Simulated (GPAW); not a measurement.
Input

```
from ase import Atoms
from ase.dft.bandgap import bandgap
from ase.io import write
from ase.units import Bohr, GPa
from gpaw import GPAW, PW
from gpaw.elf import elf_from_dft_calculation

atoms = Atoms(['Au'],
              cell=[[-1.657269, 1.657269, 1.657269],
                    [1.657269, -1.657269, 1.657269],
                    [1.657269, 1.657269, -1.657269]],
              scaled_positions=[[0.0, 0.0, 0.0]],
              pbc=True)

calc = GPAW(mode=PW(600),
            xc='PBE',
            kpts={'size': (11, 11, 11), 'gamma': True},
            occupations={'name': 'methfessel-paxton', 'order': 0, 'width': 0.02},
            nbands=14,
            convergence={'density': 1e-05, 'energy': 1e-05},
            maxiter=150,
            txt='gpaw.txt')
atoms.calc = calc
energy = atoms.get_potential_energy()
forces = atoms.get_forces()
stress = atoms.get_stress()
calc.write('gs.gpw')
write('result.traj', atoms)
print(f'Energy: {energy:.6f} eV')
print('Forces (eV/A):')
print(forces.round(4))
print('Stress (GPa):', (stress / GPa).round(3))
print('Fermi level:', round(calc.get_fermi_level(), 4), 'eV')
print(f'Gap: {bandgap(calc)[0]:.4f} eV, direct: {bandgap(calc, direct=True)[0]:.4f} eV')

# fields on the real-space grid
write('density.cube', atoms, data=calc.get_pseudo_density() * Bohr**3)
write('potential.cube', atoms, data=calc.get_electrostatic_potential())
write('elf.cube', atoms, data=elf_from_dft_calculation(calc).data)
```

Run with:

```sh
OMP_NUM_THREADS=1 python run.py
```

Below, planes, directions and counts refer to the conventional cell (a = 3.31 Å, b = 3.31 Å, c = 3.31 Å, α = 90.00°, β = 90.00°, γ = 90.00°).

Space group Im-3m; a structure from a database of computed crystals, not necessarily the ambient phase.

All numbers below come from GPAW, Kohn-Sham DFT of a periodic cell, PBE, GPAW PAW data sets (gpaw-data 1.2.1).

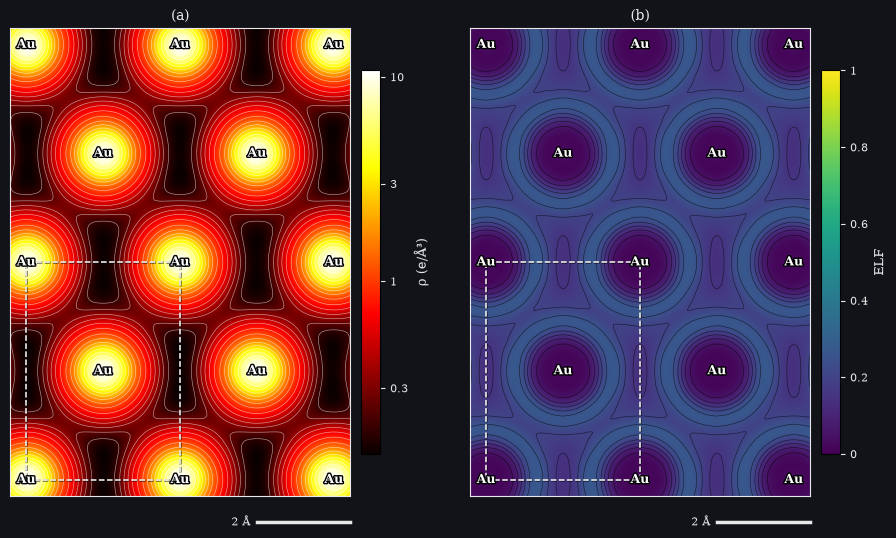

Au. (a) valence charge density (pseudo); (b) ELF on the (101̄) plane of the conventional cell.

Core electrons are frozen (PAW), and the valence fields are smoothed inside the atomic spheres.

> What do the fields say about this system?

- The plane passes through Au nuclei.
- Au–Au (2.87 Å): ρ is about 0.29 e/Å³ halfway; the ELF is about 0.20 at the midpoint; no localised pair shows between them.
- Between the atoms the lowest density in this plane is 0.14 e/Å³.

Time and hardware: the PBE single point behind this took 18 s of wall time on one thread of Arm Neoverse N1. The host was shared with other jobs, which can slow a run.
